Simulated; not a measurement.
# Relaxation around C on the S site in MgSc₂S₄

C on the S site in MgSc₂S₄, a crystal with space group Fd3̄m: charge state −2, in a supercell of 56 atoms. The atoms were relaxed with PBEsol.

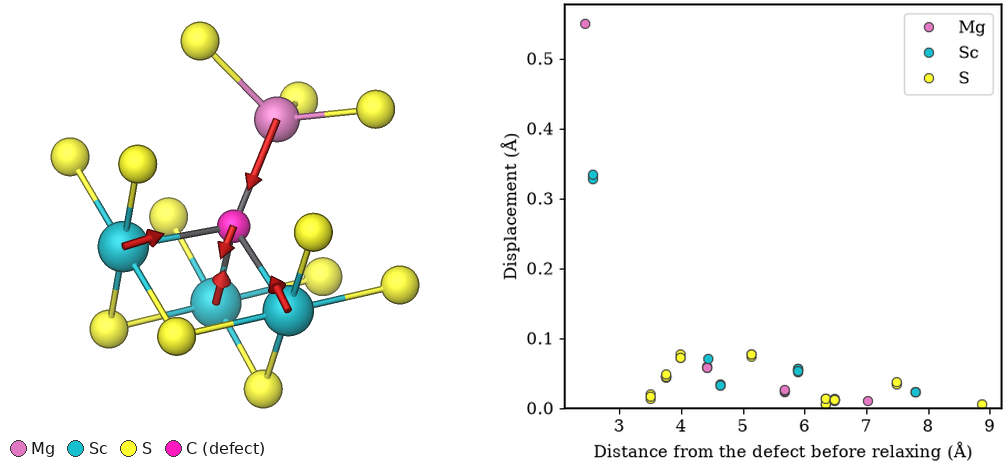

Left: the surroundings of the defect before relaxing, with arrows 3 times as long as the displacements. Right: how far each other atom moves.

The nearest neighbours of the C atom are one Mg and three Sc. Their distance from it shrinks from 2.53 to 2.12 Å on average. C itself leaves the site's centre by 0.26 Å. The largest displacement of another atom is 0.55 Å; beyond 5.3 Å, half the shortest distance between a defect and its periodic image, no atom moves by more than 0.06 Å.

Run time: 75 s on 4 threads of Intel Xeon 6975P-C (Granite Rapids), shared host (relaxation of atoms, PBEsol, Mg8Sc16CS31, 56 atoms, charge -2, k-mesh 1×1×1, cutoff 420 eV).
